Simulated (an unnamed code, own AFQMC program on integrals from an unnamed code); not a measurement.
**AlH₃O (triplet): AFQMC on the coupled-cluster ladder, cc-pVDZ**

Aim: compute AlH₃O (triplet) with auxiliary-field quantum Monte Carlo on the same integrals as coupled cluster, and set the energies side by side.

Computed with the unnamed code, Gaussian basis, and an in-house AFQMC program on its integrals; all values are calculated. Level: cc-pVDZ, frozen cores.

Plan: PBE (unrestricted); r2SCAN (unrestricted); PBE0 (unrestricted); B3LYP (unrestricted); wB97M-V (unrestricted); B2PLYP (unrestricted); CCSD(T) on UHF; CCSDT(Q) on UHF; CCSD(T) on UHF; MP2 on UHF; PBE (unrestricted); r2SCAN (unrestricted); PBE0 (unrestricted); B3LYP (unrestricted); wB97M-V (unrestricted); B2PLYP (unrestricted); Phaseless AFQMC, CISD trial on UHF; Phaseless AFQMC, single-determinant trial on UHF; Free-projection AFQMC, CISD trial on UHF.

1 further run of the same task is left out (it didn't finish).

## 1. What is computed

The geometry is a PBE0/def2-TZVP stationary point (not a proven minimum) of the parent state, kept for this charge and spin.

5 atoms, charge 0, spin multiplicity 3.

Atoms are counted from 1 here; the program's logs count them from 0.

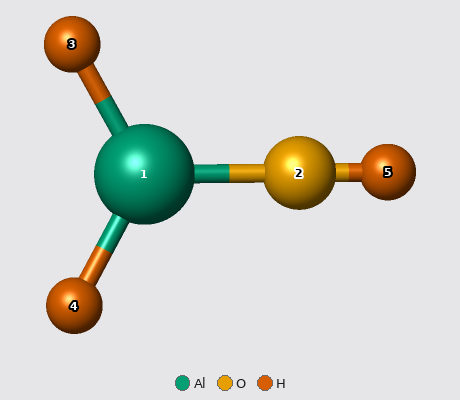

The structure; aluminium teal, oxygen amber, hydrogen orange; atoms are numbered from 1 in the order of the file.

As a file:

```xyz
5
charge 0, multiplicity 3
Al    0.0000    0.0000    0.5996
O     0.0000    0.0000   -1.0564
H     0.0000    1.3868    1.3596
H     0.0000   -1.3868    1.3596
H     0.0000    0.0000   -2.0006
```

## 2. PBE (unrestricted)

Contents of in.yaml:

```yaml
crystal:
  periodic: [false, false, false]
  atoms:
    - {symbol: Al, position_ang: [0.000000, 0.000000, 0.599556]}
    - {symbol: O, position_ang: [0.000000, 0.000000, -1.056365]}
    - {symbol: H, position_ang: [0.000000, 1.386849, 1.359567]}
    - {symbol: H, position_ang: [0.000000, -1.386849, 1.359567]}
    - {symbol: H, position_ang: [0.000000, 0.000000, -2.000590]}
basis:
  gaussian: {orbitals: cc-pVDZ}
magnetization: {spin_polarized: true, initial_magnetization: 2}
hamiltonian: {xc: {name: PBE}}
output: {orbitals: {seedname: orbitals}}
```

Launch:

```sh
> dft run in.yaml --threads 1 --pin off --events-out ev --progress --plain --max-ram 1843MiB
```

Output:

```text
Functional definition: PBE
  name "PBE"
  cite "Perdew, Burke & Ernzerhof, Phys. Rev. Lett. 77, 3865 (1996) doi:10.1103/PhysRevLett.77.3865"
  parent pbe
  parameter kappa = 0.804
  parameter beta = 0.06672455060314922
  exchange = pbe_x(kappa = kappa, mu = beta*pi^2/3)
  correlation = pbe_c(beta = beta)
562 factors; their error is unknown
mean field evaluation 1: about -8675.9135 eV, gradient 4.2e1 eV
mean field evaluation 2: about -8579.4070 eV, gradient 1.2e2 eV
mean field evaluation 4: about -8677.2217 eV, gradient 2.6e1 eV
mean field evaluation 8: about -8682.4402 eV, gradient 9.4e-2 eV
mean field evaluation 16: about -8682.4096 eV, gradient 4.8e-5 eV
mean field evaluation 32: about -8679.3388 eV, gradient 5.2e-3 eV
mean field evaluation 64: about -8679.4217 eV, gradient 9.8e-1 eV
mean field -8682.40962522 eV, -319.0726685783 hartree, gradient 4.8e-5 eV, S^2 2.002684; 10 other end points of the search recorded, 0 dependent functions left out
reference -8682.40966831 eV, -319.0726701617 hartree; 13, 11 occupied and 34, 36 virtual orbitals, 562 factors
Total energy: -8682.40966831 eV, -319.0726701617 hartree
```

Wall time 4.5 s (1 thread of Intel Xeon 6975P-C (Granite Rapids), shared host); peak memory 0.33 GiB.

From the report: ⟨S²⟩ of the determinant 2.003 (pure triplet: 2.00).

## 3. r2SCAN (unrestricted)

in.yaml: that of step 2 with these lines changed.

```diff
@@ -11,3 +11,2 @@
 magnetization: {spin_polarized: true, initial_magnetization: 2}
-hamiltonian: {xc: {name: PBE}}
-output: {orbitals: {seedname: orbitals}}
+hamiltonian: {xc: {name: r2SCAN}}
```

Same command.

Output:

```text
Functional definition: r2SCAN
  name "r2SCAN"
  cite "Furness, Kaplan, Ning, Perdew & Sun, J. Phys. Chem. Lett. 11, 8208 (2020) doi:10.1021/acs.jpclett.0c02405"
  cite "Furness, Kaplan, Ning, Perdew & Sun, J. Phys. Chem. Lett. 11, 9248 (2020) doi:10.1021/acs.jpclett.0c03077"
  parent r2scan
  parameter k0 = 0.174
  parameter k1 = 0.065
  parameter a1 = 4.9479
  exchange = r2scan_x(k0 = k0, k1 = k1, a1 = a1)
  correlation = r2scan_c
562 factors; their error is unknown
mean field evaluation 1: about -8681.1368 eV, gradient 3.9e1 eV
mean field evaluation 2: about -8608.8684 eV, gradient 1.1e2 eV
mean field evaluation 4: about -8683.2526 eV, gradient 2.2e1 eV
mean field evaluation 8: about -8686.7233 eV, gradient 1.2e-1 eV
mean field evaluation 16: about -8686.6920 eV, gradient 8.6e-4 eV
mean field evaluation 32: about -8686.4393 eV, gradient 4.2e0 eV
mean field -8686.69201739 eV, -319.2300435877 hartree, gradient 5.1e-5 eV, S^2 2.007265; 4 other end points of the search recorded, 0 dependent functions left out
reference -8686.69203418 eV, -319.2300442047 hartree; 13, 11 occupied and 34, 36 virtual orbitals, 562 factors
Total energy: -8686.69203418 eV, -319.2300442047 hartree
```

Run time: 7 s. Hardware: 1 thread of Intel Xeon 6975P-C (Granite Rapids), shared host; peak memory 0.33 GiB.

From the report: ⟨S²⟩ of the determinant 2.007 (pure triplet: 2.00).

## 4. PBE0 (unrestricted)

in.yaml: that of step 3 with these lines changed.

```diff
@@ -11,2 +11,3 @@
 magnetization: {spin_polarized: true, initial_magnetization: 2}
-hamiltonian: {xc: {name: r2SCAN}}
+hamiltonian: {xc: {name: PBE0}}
+output: {orbitals: {seedname: orbitals}}
```

Same command.

Output:

```text
Functional definition: PBE0
  name "PBE0"
  cite "Adamo & Barone, J. Chem. Phys. 110, 6158 (1999) doi:10.1063/1.478522"
  cite "Perdew, Burke & Ernzerhof, Phys. Rev. Lett. 77, 3865 (1996) doi:10.1103/PhysRevLett.77.3865"
  parent pbe
  parameter a = 0.25
  parameter kappa = 0.804
  parameter beta = 0.06672455060314922
  exchange = (1 - a)*pbe_x(kappa = kappa, mu = beta*pi^2/3) + a*exact_x
  correlation = pbe_c(beta = beta)
437 factors; integrals over basis functions are off by at most 1.4e-3 eV
mean field evaluation 1: about -8677.9722 eV, gradient 3.6e1 eV
mean field evaluation 2: about -8653.7841 eV, gradient 7.9e1 eV
mean field evaluation 4: about -8682.6258 eV, gradient 4.6e0 eV
mean field evaluation 8: about -8682.8155 eV, gradient 1.6e-1 eV
mean field evaluation 16: about -8682.8156 eV, gradient 6.3e-5 eV
mean field -8682.81564277 eV, -319.0875894478 hartree, gradient 5.1e-5 eV, S^2 2.008173; 1 other end points of the search recorded, 0 dependent functions left out
reference -8682.81567530 eV, -319.0875906435 hartree; 13, 11 occupied and 34, 36 virtual orbitals, 437 factors
Total energy: -8682.81567530 eV, -319.0875906435 hartree
```

Wall time 1.7 s (1 thread of Intel Xeon 6975P-C (Granite Rapids), shared host); peak memory 0.33 GiB.

From the report: ⟨S²⟩ of the determinant 2.008 (pure triplet: 2.00).

## 5. B3LYP (unrestricted)

in.yaml: that of step 4 with these lines changed.

```diff
@@ -11,3 +11,2 @@
 magnetization: {spin_polarized: true, initial_magnetization: 2}
-hamiltonian: {xc: {name: PBE0}}
-output: {orbitals: {seedname: orbitals}}
+hamiltonian: {xc: {name: B3LYP}}
```

The command is unchanged.

Output, cut to the lines that bear on the results:

```text
Functional definition: B3LYP
  name "B3LYP"
  cite "Stephens, Devlin, Chabalowski & Frisch, J. Phys. Chem. 98, 11623 (1994) doi:10.1021/j100096a001"
  cite "Becke, Phys. Rev. A 38, 3098 (1988) doi:10.1103/PhysRevA.38.3098"
  cite "Lee, Yang & Parr, Phys. Rev. B 37, 785 (1988) doi:10.1103/PhysRevB.37.785"
  cite "Vosko, Wilk & Nusair, Can. J. Phys. 58, 1200 (1980) doi:10.1139/p80-159"
[...]
437 factors; integrals over basis functions are off by at most 1.4e-3 eV
[...]
mean field -8688.90962022 eV, -319.3115389888 hartree, gradient 3.4e-5 eV, S^2 2.008275; 1 other end points of the search recorded, 0 dependent functions left out
reference -8688.90985599 eV, -319.3115476530 hartree; 13, 11 occupied and 34, 36 virtual orbitals, 437 factors
Total energy: -8688.90985599 eV, -319.3115476530 hartree
```

Run time: 1.4 s. Hardware: 1 thread of Intel Xeon 6975P-C (Granite Rapids), shared host; peak memory 0.33 GiB.

From the report: ⟨S²⟩ of the determinant 2.008 (pure triplet: 2.00).

## 6. wB97M-V (unrestricted)

in.yaml: that of step 5 with these lines changed.

```diff
@@ -11,2 +11,3 @@
 magnetization: {spin_polarized: true, initial_magnetization: 2}
-hamiltonian: {xc: {name: B3LYP}}
+hamiltonian: {xc: {name: wB97M-V}}
+output: {orbitals: {seedname: orbitals}}
```

Launched as before.

Output, cut to the lines that bear on the results:

```text
Functional definition: wB97M-V
  name "wB97M-V"
  cite "Mardirossian & Head-Gordon, J. Chem. Phys. 144, 214110 (2016) doi:10.1063/1.4952647"
  cite "Becke, J. Chem. Phys. 107, 8554 (1997) doi:10.1063/1.475007"
  cite "Vydrov & Van Voorhis, J. Chem. Phys. 133, 244103 (2010) doi:10.1063/1.3521275"
  # Of w^i u^j: cxij and so on, Table III.
[...]
  gx(w, u) = 1 - cx + cx01*u + cx10*w
  gss(w, u) = css00 + css04*u^4 + css10*w + css20*w^2 + css43*w^4*u^3
  gos(w, u) = cos00 + cos10*w + (cos20 + cos21*u)*w^2 + (cos60 + cos61*u)*w^6
[...]
      + integral(e_c_pw_mod_opposite_spin*gos(b97_w_opposite, b97_u_opposite)) + vv10(b, c)
437 factors; integrals over basis functions are off by at most 1.4e-3 eV
151 factors; integrals over basis functions are off by at most 1.1e-5 eV
[...]
mean field -8686.49296818 eV, -319.2227286643 hartree, gradient 2.8e-5 eV, S^2 2.011418; 1 other end points of the search recorded, 0 dependent functions left out
reference -8686.49301008 eV, -319.2227302041 hartree; 13, 11 occupied and 34, 36 virtual orbitals, 437 factors
Total energy: -8686.49301008 eV, -319.2227302041 hartree
```

Run time: 6 s. Hardware: 1 thread of Intel Xeon 6975P-C (Granite Rapids), shared host; peak memory 0.33 GiB.

From the report: ⟨S²⟩ of the determinant 2.011 (pure triplet: 2.00).

## 7. B2PLYP (unrestricted)

in.yaml: that of step 6 with these lines changed.

```diff
@@ -11,3 +11,3 @@
 magnetization: {spin_polarized: true, initial_magnetization: 2}
-hamiltonian: {xc: {name: wB97M-V}}
-output: {orbitals: {seedname: orbitals}}
+hamiltonian: {xc: {name: B2PLYP}}
+correlation: {electrons: outside_noble_gas}
```

The command is unchanged.

Output, cut to the lines that bear on the results:

```text
Functional definition: B2PLYP
  name "B2PLYP"
  cite "Grimme, J. Chem. Phys. 124, 034108 (2006) doi:10.1063/1.2148954"
  cite "Becke, Phys. Rev. A 38, 3098 (1988) doi:10.1103/PhysRevA.38.3098"
  cite "Lee, Yang & Parr, Phys. Rev. B 37, 785 (1988) doi:10.1103/PhysRevB.37.785"
[...]
437 factors; integrals over basis functions are off by at most 1.4e-3 eV
[...]
mean field -8680.44491580 eV, -319.0004668387 hartree, gradient 1.2e-6 eV, S^2 2.021155; 4 other end points of the search recorded, 0 dependent functions left out
6 core orbitals not correlated: weight in the atoms' cores, before any rotation towards them, 1.000 or more for the frozen orbitals, at most 0.000 for the correlated occupied ones
reference -8680.44506536 eV, -319.0004723351 hartree; 7, 5 occupied and 34, 36 virtual orbitals, 437 factors
second order -8.90312717 eV of doubles, -0.00000000 eV of singles
Total energy: -8682.84890970 eV, -319.0888119850 hartree
```

Run time: 2.5 s. Hardware: 1 thread of Intel Xeon 6975P-C (Granite Rapids), shared host; peak memory 0.33 GiB.

From the report: ⟨S²⟩ of the determinant 2.021 (pure triplet: 2.00).

## 8. CCSD(T) on UHF

in.yaml: that of step 7 with these lines changed.

```diff
@@ -11,3 +11,2 @@
 magnetization: {spin_polarized: true, initial_magnetization: 2}
-hamiltonian: {xc: {name: B2PLYP}}
-correlation: {electrons: outside_noble_gas}
+correlation: {method: ccsd_t, electrons: outside_noble_gas, hamiltonian_folder: ham}
```

Launched as before.

Output, cut to the lines that bear on the results:

```text
Functional definition: HF
  name "HF"
  cite "Fock, Z. Phys. 61, 126 (1930) doi:10.1007/BF01340294"
  parent pbe
[...]
437 factors; integrals over basis functions are off by at most 1.4e-3 eV
[...]
mean field -8662.56535531 eV, -318.3434051098 hartree, gradient 2.2e-6 eV, S^2 2.027818; 26 other end points of the search recorded, 0 dependent functions left out
determinant -8662.56535531 eV, -318.3434051098 hartree, with singles and doubles -8670.25287510 eV, -318.6259162516 hartree
determinant -8662.56232589 eV, -318.3432937809 hartree, with singles and doubles -8670.27029860 eV, -318.6265565534 hartree
determinant -8662.47063006 eV, -318.3399240214 hartree, with singles and doubles -8670.12419377 eV, -318.6211873000 hartree
determinant -8662.33619198 eV, -318.3349835128 hartree, with singles and doubles -8670.24020215 eV, -318.6254505292 hartree
[...]
determinant -8662.56232589 eV, -318.3432937809 hartree, with singles and doubles -8670.28346291 eV, -318.6270403328 hartree
determinant -8662.47063006 eV, -318.3399240214 hartree, with singles and doubles -8670.17564780 eV, -318.6230782004 hartree
determinant -8662.33619198 eV, -318.3349835128 hartree, with singles and doubles -8670.25374611 eV, -318.6259482605 hartree
6 core orbitals not correlated: weight in the atoms' cores, before any rotation towards them, 1.000 or more for the frozen orbitals, at most 0.000 for the correlated occupied ones
reference -8662.56232589 eV, -318.3432937809 hartree; 7, 5 occupied and 34, 36 virtual orbitals, 437 factors
second order -7.00918721 eV of doubles, -0.00000000 eV of singles
cycle   1  -7.22982387 eV  change   -4.8e-1 eV  update   9.0e-2
[...]
cycle  13  -7.72113963 eV  change    1.6e-6 eV  update   8.8e-6
perturbative correction -0.21079518 eV, -0.0077465801 hartree
WARN: these amplitudes may be one of several solutions (largest doubles amplitude 0.11, level shift 1.57 eV)
Total energy: -8670.49426071 eV, -318.6347870089 hartree
```

It took 21 s on 1 thread of Intel Xeon 6975P-C (Granite Rapids), shared host; peak memory 0.33 GiB.

From the report: ⟨S²⟩ of the determinant 2.044 (pure triplet: 2.00); correlation -7.9319 eV; T1 0.045; largest double amplitude 0.11. The report flags that the cluster equations may have other roots.

This run also writes the integrals to the folder ham.

## 9. CCSDT(Q) on UHF

in.yaml: that of step 8 with these lines changed.

```diff
@@ -11,2 +11,2 @@
 magnetization: {spin_polarized: true, initial_magnetization: 2}
-correlation: {method: ccsd_t, electrons: outside_noble_gas, hamiltonian_folder: ham}
+correlation: {method: ccsdt_q, electrons: outside_noble_gas}
```

The command is unchanged.

Output, cut to the lines that bear on the results:

```text
Functional definition: HF
  name "HF"
  cite "Fock, Z. Phys. 61, 126 (1930) doi:10.1007/BF01340294"
  parent pbe
[...]
838 factors; integrals over basis functions are off by at most 2.3e-7 eV
[...]
mean field -8662.56553971 eV, -318.3434118866 hartree, gradient 2.2e-6 eV, S^2 2.027816; 26 other end points of the search recorded, 0 dependent functions left out
determinant -8662.56553971 eV, -318.3434118866 hartree, with singles and doubles -8670.25304862 eV, -318.6259226283 hartree
determinant -8662.56250928 eV, -318.3433005204 hartree, with singles and doubles -8670.27047584 eV, -318.6265630666 hartree
determinant -8662.47080165 eV, -318.3399303269 hartree, with singles and doubles -8670.12437488 eV, -318.6211939553 hartree
determinant -8662.33636724 eV, -318.3349899535 hartree, with singles and doubles -8670.24037651 eV, -318.6254569366 hartree
[...]
determinant -8662.56250928 eV, -318.3433005204 hartree, with singles and doubles -8670.28363930 eV, -318.6270468149 hartree
determinant -8662.47080165 eV, -318.3399303269 hartree, with singles and doubles -8670.17582257 eV, -318.6230846233 hartree
determinant -8662.33636724 eV, -318.3349899535 hartree, with singles and doubles -8670.25392138 eV, -318.6259547016 hartree
6 core orbitals not correlated: weight in the atoms' cores, before any rotation towards them, 1.000 or more for the frozen orbitals, at most 0.000 for the correlated occupied ones
reference -8662.56250928 eV, -318.3433005204 hartree; 7, 5 occupied and 34, 36 virtual orbitals, 838 factors
second order -7.00921160 eV of doubles, -0.00000000 eV of singles
cycle   1  -7.22982182 eV  change   -4.8e-1 eV  update   9.6e-2
[...]
cycle  20  -7.96417976 eV  change   -1.5e-6 eV  update   1.2e-6
perturbative correction -0.02725795 eV, -0.0010017110 hartree
WARN: these amplitudes may be one of several solutions (largest doubles amplitude 0.11, level shift 1.57 eV)
Total energy: -8670.55394699 eV, -318.6369804392 hartree
```

It took 69 s on 1 thread of Intel Xeon 6975P-C (Granite Rapids), shared host; peak memory 0.59 GiB.

From the report: ⟨S²⟩ of the determinant 2.044 (pure triplet: 2.00); correlation -7.9914 eV; T1 0.050; largest double amplitude 0.11. The report flags that the cluster equations may have other roots.

## 10. CCSD(T) on UHF

in.yaml: that of step 9 with these lines changed.

```diff
@@ -9,4 +9,4 @@
 basis:
-  gaussian: {orbitals: cc-pVDZ}
+  gaussian: {orbitals: def2-TZVPP}
 magnetization: {spin_polarized: true, initial_magnetization: 2}
-correlation: {method: ccsdt_q, electrons: outside_noble_gas}
+correlation: {method: ccsd_t, electrons: outside_noble_gas}
```

Same command.

Output, cut to the lines that bear on the results:

```text
Functional definition: HF
  name "HF"
  cite "Fock, Z. Phys. 61, 126 (1930) doi:10.1007/BF01340294"
  parent pbe
[...]
681 factors; integrals over basis functions are off by at most 1.4e-3 eV
[...]
mean field -8664.06512701 eV, -318.3985207035 hartree, gradient 1.5e-6 eV, S^2 2.007772; 29 other end points of the search recorded, 0 dependent functions left out
determinant -8664.06512701 eV, -318.3985207035 hartree, with singles and doubles -8673.44025541 eV, -318.7430503173 hartree
determinant -8664.00741315 eV, -318.3963997583 hartree, with singles and doubles -8673.57480847 eV, -318.7479950512 hartree
determinant -8663.70864169 eV, -318.3854201093 hartree, with singles and doubles -8673.27026054 eV, -318.7368031212 hartree
determinant -8663.60481589 eV, -318.3816045818 hartree, with singles and doubles -8673.35313889 eV, -318.7398488444 hartree
[...]
determinant -8664.00741315 eV, -318.3963997583 hartree, with singles and doubles -8673.48312036 eV, -318.7446255752 hartree
determinant -8663.70864169 eV, -318.3854201093 hartree, with singles and doubles -8673.30472135 eV, -318.7380695326 hartree
determinant -8663.60481589 eV, -318.3816045818 hartree, with singles and doubles -8673.42261790 eV, -318.7424021507 hartree
6 core orbitals not correlated: weight in the atoms' cores, before any rotation towards them, 1.000 or more for the frozen orbitals, at most 0.000 for the correlated occupied ones
reference -8664.00741315 eV, -318.3963997583 hartree; 7, 5 occupied and 102, 104 virtual orbitals, 681 factors
second order -8.88883893 eV of doubles, -0.00000000 eV of singles
cycle   1  -8.99912061 eV  change   -4.5e-1 eV  update   8.6e-2
[...]
cycle  14  -9.47570340 eV  change    5.4e-6 eV  update   3.6e-6
perturbative correction -0.36783724 eV, -0.0135177692 hartree
WARN: these amplitudes may be one of several solutions (largest doubles amplitude 0.12, level shift 1.74 eV)
Total energy: -8673.85095380 eV, -318.7581432047 hartree
```

Wall time 4.8 min (1 thread of Intel Xeon 6975P-C (Granite Rapids), shared host); peak memory 1.1 GiB.

From the report: ⟨S²⟩ of the determinant 2.045 (pure triplet: 2.00); correlation -9.8435 eV; T1 0.033; largest double amplitude 0.12. The report flags that the cluster equations may have other roots.

## 11. MP2 on UHF

in.yaml: that of step 10 with these lines changed.

```diff
@@ -9,4 +9,4 @@
 basis:
-  gaussian: {orbitals: def2-TZVPP}
+  gaussian: {orbitals: "def2-QZVPP.json"}
 magnetization: {spin_polarized: true, initial_magnetization: 2}
-correlation: {method: ccsd_t, electrons: outside_noble_gas}
+correlation: {method: mp2, electrons: outside_noble_gas}
```

Same command.

Output, cut to the lines that bear on the results:

```text
Functional definition: HF
  name "HF"
  cite "Fock, Z. Phys. 61, 126 (1930) doi:10.1007/BF01340294"
  parent pbe
[...]
1289 factors; integrals over basis functions are off by at most 1.2e-3 eV
[...]
mean field -8664.43535655 eV, -318.4121263881 hartree, gradient 2.6e-6 eV, S^2 2.007258; 22 other end points of the search recorded, 0 dependent functions left out
6 core orbitals not correlated: weight in the atoms' cores, before any rotation towards them, 1.000 or more for the frozen orbitals, at most 0.000 for the correlated occupied ones
reference -8664.43535655 eV, -318.4121263881 hartree; 7, 5 occupied and 204, 206 virtual orbitals, 1289 factors
second order -9.37762703 eV of doubles, -0.00000000 eV of singles
Total energy: -8673.81298358 eV, -318.7567478251 hartree
```

Run time: 2.2 min. Hardware: 1 thread of Intel Xeon 6975P-C (Granite Rapids), shared host; peak memory 0.5 GiB.

From the report: ⟨S²⟩ of the determinant 2.007 (pure triplet: 2.00).

## 12. PBE (unrestricted)

in.yaml: that of step 11 with these lines changed.

```diff
@@ -9,4 +9,5 @@
 basis:
-  gaussian: {orbitals: "def2-QZVPP.json"}
+  gaussian: {orbitals: def2-TZVP}
 magnetization: {spin_polarized: true, initial_magnetization: 2}
-correlation: {method: mp2, electrons: outside_noble_gas}
+hamiltonian: {xc: {name: PBE}}
+output: {orbitals: {seedname: orbitals}}
```

Same command.

Output:

```text
Functional definition: PBE
  name "PBE"
  cite "Perdew, Burke & Ernzerhof, Phys. Rev. Lett. 77, 3865 (1996) doi:10.1103/PhysRevLett.77.3865"
  parent pbe
  parameter kappa = 0.804
  parameter beta = 0.06672455060314922
  exchange = pbe_x(kappa = kappa, mu = beta*pi^2/3)
  correlation = pbe_c(beta = beta)
542 factors; their error is unknown
mean field evaluation 1: about -8675.9803 eV, gradient 4.9e1 eV
mean field evaluation 2: about -8569.3846 eV, gradient 1.3e2 eV
mean field evaluation 4: about -8678.4307 eV, gradient 2.7e1 eV
mean field evaluation 8: about -8683.8662 eV, gradient 2.8e-1 eV
mean field evaluation 16: about -8683.8610 eV, gradient 2.9e-4 eV
mean field evaluation 32: about -8680.9416 eV, gradient 5.5e-3 eV
mean field evaluation 64: about -8681.1687 eV, gradient 2.6e0 eV
mean field -8683.86095908 eV, -319.1260041138 hartree, gradient 4.3e-5 eV, S^2 2.002999; 8 other end points of the search recorded, 0 dependent functions left out
reference -8683.86100465 eV, -319.1260057883 hartree; 13, 11 occupied and 73, 75 virtual orbitals, 542 factors
Total energy: -8683.86100465 eV, -319.1260057883 hartree
```

Run time: 8.5 s. Hardware: 1 thread of Intel Xeon 6975P-C (Granite Rapids), shared host; peak memory 0.33 GiB.

From the report: ⟨S²⟩ of the determinant 2.003 (pure triplet: 2.00).

(Part 1 of 2 ends here.)
